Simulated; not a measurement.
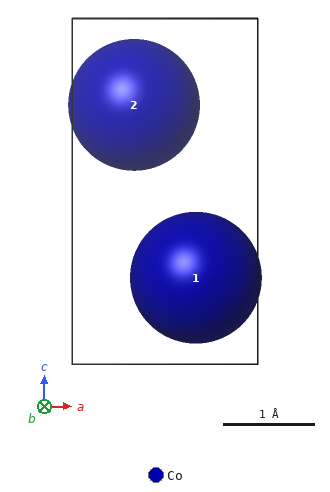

The input geometry (spheres-only view of the cell of the calculation, along the b axis; atoms are numbered from 1 in the order of the input). An atom can appear more than once, as a periodic image.

**Single-point calculation, with input and output: Co**

The run: single-point calculation of Co (P6₃/mmc, 2 atoms in the cell). Method and program: DFT LDA, scalar-relativistic, plane waves, PAW, PAW set soft_1, spin-polarised.

The structure derives from a Materials Project entry. Figures and captions count atoms from 1; the log counts them from 0 in places.

### Input
```yaml
crystal:
  lattice:
    - [2.3680406896, 0.0, 0.0]
    - [-1.1840203448, 2.0507833944, 0.0]
    - [0.0, 0.0, 3.8198077364]
  atoms:
    - { symbol: Co, position: [0.6666666667, 0.3333333333, 0.25], spin: 1.72 }
    - { symbol: Co, position: [0.3333333333, 0.6666666667, 0.75], spin: 1.72 }
basis:
  ecutwfc: 520.0
kpoints:
  mp_grid: { grid: [21, 21, 12] }
hamiltonian:
  xc: lda
  pseudopotentials: { kind: paw, paw: { folder: soft_1 } }
scf:
  occupations: { method: gaussian, width: 0.15 }
output:
  forces: true
  stress: true
  eigenvalues: true
  populations: true
  write_density: true
  write_potential: true
  elf: true
  volumetric_format: npy
magnetization:
  spin_polarized: true
```

Run as:
```bash
dft run input.yaml --threads 2 --pin off --max-ram 4096MiB --backend cpu --events-out ev --progress --plain --runs-dir out
```

### Output
```
Warning: [file] the record states the generating functional pbe (its physics header spells it `PBE`), which answers neither for hamiltonian.xc's functional nor for the lda family's — results may be inconsistent (PPs are generated against a specific XC)
Engine: dft, aarch64-unknown-linux-gnu
Pseudopotentials: kind: paw
Pseudopotential: Co, paw, valence charge 17, recommended cutoff 420 eV (normal), [file]
Functional definition: SPW92
  exchange = slater_x
  correlation = pw_c
Crystal: 2 atoms, lattice volume = 18.550 Å³
Basis set: ecut = 520 eV, 525 PW (Γ)
Bands: 23, of which v1, the nominal top of the filled ones, is band 17 counted from 1 (16 counted from 0)
Symmetry: 24 space group operations
Space group: P63/mmc (ITA 194), of the structure as read, at distance tolerance 2.6e-5 Å
Magnetic group: BNS 194.263 (UNI 1493), of the structure as read, at distance tolerance 2.6e-5 Å
k-points: 336 of 5292
Non-local potential: Co, projectors of the file, l = 0: 3, l = 1: 2, l = 2: 3, l = 3: 1
PAW form: soft (Blöchl's): semilocal exchange-correlation on the pseudo side does not see the compensation charge
PAW frozen core: Co, regenerated for the run's functional, and the local potential with it (the file was generated under x = pbe(κ = 0.804, μ = 0.2195149727645171), c = pbe(β = 0.06672455060314922))
PAW one-centre angular grid: Co, 590 points (default); XC on 64 Gauss nodes
Initial density: superposition of atomic densities (chi_scale 0.1, normalization cell)
Starting moments: Σ|m| = 3.44 μB on 2 of 2 sites
Initial wavefunctions: pseudopotential atomic-orbital guess
Functional: x = slater, c = lda
SCF iter   1: F=—  HF=-10124.748425 eV  |F-HF|=—  |Δ(HF+E_count)|=         —  Δρ=1.56e-1 (↑1.56e-1 ↓4.69e-2)  dr2=3.59e0  dr2_m=9.25e-1  M=2.084 μB ∫|m|=2.141 μB  β_m=0.30  ethr=3.10e-3  ⟨swp⟩=5.2  Hψ=58867  notcnv=0
Mixer restart at iter 1: flushing history
preconditioner: auto → none  [metal: Δε(μ)=0.000 eV  Ē_g=10.309 eV  σ=0.150 eV  W_gap=0.00  n_scr=2 (ndim 8)  ℏωp=36.6 eV  f_vac=0.000  D(μ)=4.07/eV (n_scr^D=84)  sad-step TF]
SCF iter   2: F=—  HF=-10123.266612 eV  |F-HF|=—  |Δ(HF+E_count)|=    1.48e0  Δρ=3.05e-2 (↑1.98e-2 ↓3.05e-2)  dr2=1.29e-1  dr2_m=6.57e-2  M=2.816 μB ∫|m|=2.908 μB  β_m=0.30  ethr=3.10e-3  ⟨swp⟩=3.1  Hψ=32426  notcnv=0  defer=686
SCF iter   3: F=—  HF=-10123.924324 eV  |F-HF|=—  |Δ(HF+E_count)|=   6.58e-1  Δρ=4.15e-2 (↑4.15e-2 ↓1.36e-2)  dr2=7.26e-2  dr2_m=1.05e-1  M=2.932 μB ∫|m|=3.042 μB  β_m=0.44  ethr=3.81e-4  ⟨swp⟩=2.1  Hψ=22375  notcnv=0  defer=686
SCF iter   4: F=—  HF=-10124.926285 eV  |F-HF|=—  |Δ(HF+E_count)|=    1.00e0  Δρ=2.85e-2 (↑2.85e-2 ↓3.61e-3)  dr2=9.17e-2  dr2_m=2.81e-2  M=2.903 μB ∫|m|=3.033 μB  β_m=0.72  ethr=2.14e-4  ⟨swp⟩=2.3  Hψ=27307  notcnv=0  defer=730
SCF iter   5: F=—  HF=-10125.467149 eV  |F-HF|=—  |Δ(HF+E_count)|=   5.41e-1  Δρ=1.78e-2 (↑1.78e-2 ↓1.01e-2)  dr2=7.98e-2  dr2_m=2.58e-3  M=2.879 μB ∫|m|=3.035 μB  β_m=0.63  ethr=2.14e-4  ⟨swp⟩=2.0  Hψ=24723  notcnv=0  defer=767
SCF iter   6: F=—  HF=-10125.452805 eV  |F-HF|=—  |Δ(HF+E_count)|=   1.43e-2  Δρ=1.32e-3 (↑1.32e-3 ↓8.83e-4)  dr2=4.94e-4  dr2_m=3.21e-5  M=2.826 μB ∫|m|=2.982 μB  β_m=0.81  ethr=2.14e-4  ⟨swp⟩=2.2  Hψ=25359  notcnv=0  defer=788
SCF iter   7: F=—  HF=-10125.455625 eV  |F-HF|=—  |Δ(HF+E_count)|=   2.82e-3  Δρ=7.62e-4 (↑7.16e-4 ↓7.62e-4)  dr2=2.46e-4  dr2_m=3.11e-6  M=2.821 μB ∫|m|=2.979 μB  β_m=0.90  ethr=1.45e-6  ⟨swp⟩=2.4  Hψ=27481  notcnv=0  defer=787
SCF iter   8: F=—  HF=-10125.455910 eV  |F-HF|=—  |Δ(HF+E_count)|=   2.86e-4  Δρ=2.84e-4 (↑1.71e-4 ↓2.84e-4)  dr2=1.46e-6  dr2_m=8.72e-6  M=2.816 μB ∫|m|=2.975 μB  β_m=0.95  ethr=7.22e-7  ⟨swp⟩=2.0  Hψ=21458  notcnv=0  defer=784
SCF iter   9: F=—  HF=-10125.455910 eV  |F-HF|=—  |Δ(HF+E_count)|=   5.96e-8  Δρ=1.76e-4 (↑1.29e-4 ↓1.76e-4)  dr2=3.04e-7  dr2_m=3.94e-6  M=2.816 μB ∫|m|=2.974 μB  β_m=0.97  ethr=4.30e-9  ⟨swp⟩=2.1  Hψ=23111  notcnv=0  defer=784
SCF iter  10: F=—  HF=-10125.455910 eV  |F-HF|=—  |Δ(HF+E_count)|=   1.40e-7  Δρ=1.21e-5 (↑3.91e-6 ↓1.21e-5)  dr2=1.49e-8  dr2_m=8.83e-9  M=2.816 μB ∫|m|=2.974 μB  β_m=0.93  ethr=8.93e-10  ⟨swp⟩=1.5  Hψ=20102  notcnv=0  defer=784
SCF iter  11: F=-10125.455910 eV  HF=-10125.455910 eV  |F-HF|=6.46e-10  |Δ(HF+E_count)|=   4.11e-9  Δρ=2.25e-6 (↑2.25e-6 ↓1.32e-6)  dr2=6.91e-10  dr2_m=2.07e-10  M=2.816 μB ∫|m|=2.974 μB  ethr=4.38e-11  ⟨swp⟩=8.3  Hψ=90936  notcnv=0
SCF 1 converged in 11 iterations: F = -10125.455910 eV  dr2 = 6.91e-10
  greatest PAW one-centre occupation: 1.002 electrons in one spin orbital (limit 2), on the Co atom at site 1 (counted from 0), in its partial waves of l = 1
```

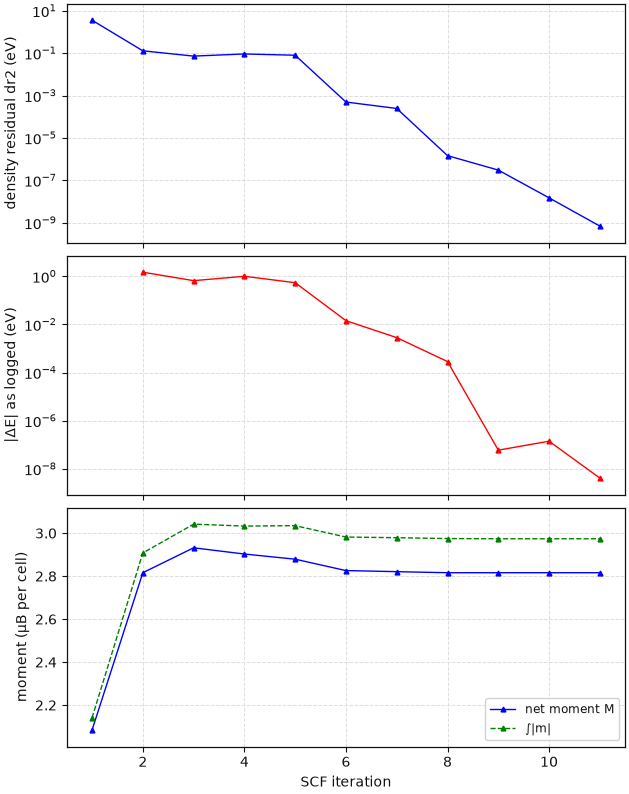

Convergence of the self-consistent field: density residual dr2, size of the energy change and magnetic moment against the SCF iteration. The residual falls almost steadily, with no more than small rises. The net moment goes from 2.1 to 2.8 μB per cell.

```
SCF converged after 11 iterations
Magnetization: 2.8156 μB (18.4078 up, 15.5922 down)
Absolute magnetization: 2.9776 μB (∫|ρ↑−ρ↓|, with the PAW one-centre terms)
Spin contamination: 0.0240 ħ² per cell (⟨S²⟩ above its minimum at these occupations)
Per-site moments (μB) at R_I (Å): [(1.44405954676597, 0.9688867539417971), (1.4440595467659703, 0.9688867539417971)]
Free energy (F): -10125.455910 eV
Harris-Foulkes:  -10125.455910 eV  (|F-HF|=6.46e-10)
Internal energy: -10125.430039 eV  (E = F + TS)
E sigma→0 (E₀):  -10125.442975 eV
Entropy (-TS):   -0.025871 eV (-12.936 meV/atom)
Fermi energy:    22.011984 eV
--- Per-component energies (eV) ---
  E_band       = -373.440146
  E_kinetic    = 592.019862
  E_local      = -4853.439596  (includes V_loc(G=0)·N_el)
  E_nonlocal   = 878.368733
  E_hartree    = 2180.331298
  E_xc         = -187.408873
  E_vxc        = -242.258606  (∫ρ·V_xc dr)
  E_paw        = -3015.816600  (= ΣΔE_a)
  E_vpaw       = -1108.790903  (= ΣTr[D̂ρ^β])
  E_aug_tail   = -0.000176  (compensation charges beyond the density's cutoff)
  E_ewald      = -5720.321190
  E_core_change = 0.836503  (= ΣΔE_core)
  E_smearing   = -0.025871  (= −TS)
  E_closure    = 0.000000  (closes the sum)
  Σ components = -10125.455910   (vs F -10125.455910, Δ=0.00e0)
--- Forces (eV/Å), atoms counted from 1 ---
  atom   1  Co     0.00000000    -0.00000000     0.00000000
  atom   2  Co     0.00000000     0.00000000     0.00000000
  max |Σ_I F_I| component: 4.63e-18 eV/Å
--- Stress (GPa, compression-positive) ---
       24.001709       0.000000       0.000000
        0.000000      24.001709       0.000000
        0.000000       0.000000      23.740251
  P = ⅓ Tr σ = 23.9146 GPa (239.146 kbar)
--- Band table (eV; the first three rows and the last of 672) ---
  k-point 0 ↑: bands = ["-73.2064", "-73.0877", "-37.1310", "-36.6299", "-36.6299", "-36.5467", "-36.5467", "-36.5404", "12.0636", "16.0773", "19.2658", "19.2781", "19.2781", "19.6991", "19.6991", "20.1522", "20.1522", "21.6007", "21.6007", "21.8428", "29.9507", "45.0462", "48.5703"]
  k-point 1 ↑: bands = ["-73.2044", "-73.0897", "-37.1212", "-36.6285", "-36.6285", "-36.5507", "-36.5481", "-36.5481", "12.1435", "16.0688", "19.2408", "19.2510", "19.2510", "19.6728", "19.6728", "20.2126", "20.2126", "21.5519", "21.5973", "21.5973", "30.3815", "45.0005", "48.3948"]
  k-point 2 ↑: bands = ["-73.1985", "-73.0957", "-37.0922", "-36.6244", "-36.6244", "-36.5808", "-36.5523", "-36.5523", "12.3804", "16.0288", "19.1699", "19.1937", "19.1937", "19.6002", "19.6002", "20.3674", "20.3674", "20.8512", "21.5822", "21.5822", "31.5138", "44.8366", "47.3099"]
  k-point 335 ↓: bands = ["-71.3424", "-71.3424", "-35.3582", "-35.3582", "-35.2278", "-35.2278", "-34.9726", "-34.9726", "18.7316", "18.7316", "18.7724", "18.7724", "19.8400", "19.8400", "21.6047", "21.6047", "23.2042", "23.2042", "29.4164", "29.4164", "31.2902", "31.2902", "34.0093"]
--- Löwdin populations: 2 sites ---
  site symbol       q [e]    m [muB]
     0     Co     16.7953     1.4460
     1     Co     16.7953     1.4460
  spilling = 0.012042 (of n_electrons = 34.000000)
```

### File populations.tsv
```
# site	symbol	l	j	q_up	q_dn
# orbitals = lowdin
# n_electrons = 34.000000
# spilling = 0.012042
0	Co	0_3S	-	0.998476	0.998589
0	Co	0_4S	-	0.447219	0.476404
0	Co	1_3P	-	2.997814	2.997681
0	Co	2_3D	-	4.677151	3.201953
1	Co	0_3S	-	0.998476	0.998589
1	Co	0_4S	-	0.447219	0.476404
1	Co	1_3P	-	2.997814	2.997681
1	Co	2_3D	-	4.677151	3.201953
```

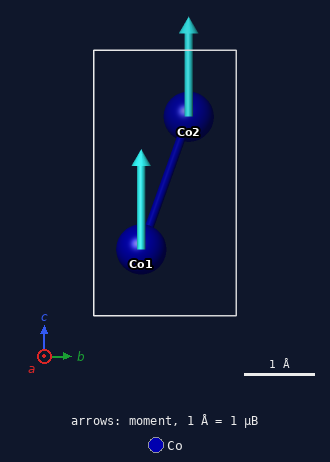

Magnetic moments of the sites as teal arrows (ball-and-stick view of the cell of the calculation, along the a axis; atoms are numbered from 1 in the order of the input); small moments hardly show. The run is collinear, so the axis drawn is arbitrary. Site moments: Co1, Co2 (1.44 μB). They are counted near the atoms and needn't add up to the moment of the cell.

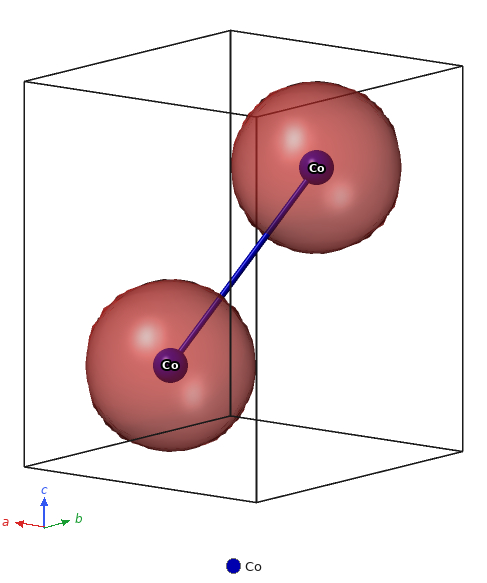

Isosurface of the spin density at +0.1 e/Å³ (red), seen at an oblique angle. Sticks mark near contacts. The outline is the cell set on symmetry axes. The cell of the calculation (2 atoms) carries 2.8 μB net. The fields are those of the smooth PAW valence density.

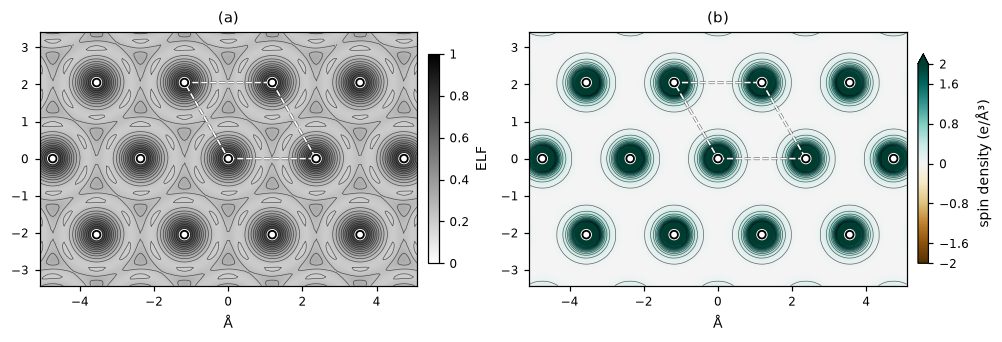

(a) electron localisation function; (b) magnetisation density (up minus down) on the (001) plane of the conventional cell. Circles mark the nuclei in the plane (Co). Atoms in the plane: Co. Co–Co (2.37 Å): the ELF is about 0.25 at the midpoint (no localised pair between them). The strong features right at Co lie inside the PAW spheres (semicore, d or f shells) and say nothing about bonding. The cell of the calculation (2 atoms) carries 2.8 μB net.

### Key numbers

| quantity | value |
| --- | --- |
| outcome | converged |
| space group (tolerance 0.01 Å) | P6₃/mmc (194) |
| electrons treated | 34 |
| free energy | −10125.4559 eV |
| Fermi energy | 22.012 eV |
| gap on the k-point mesh | none (metallic) |
| net moment of the cell | 2.82 μB |
| integrated absolute moment | 2.98 μB |
| pressure | 23.91 GPa |
| largest force (length of the vector) | under 0.001 eV/Å |
| hardware | 2 threads of Arm Neoverse N1, 98 GiB of memory available, shared host |
| wall time | 35 s (CPU time 65 s) |
| peak memory | 0.56 GiB |

The electronic state found may not be the lowest one. Warnings of the run: the PAW datasets were made with another functional. The cell is under a pressure of 24 GPa at this level, so it is not at its equilibrium volume.
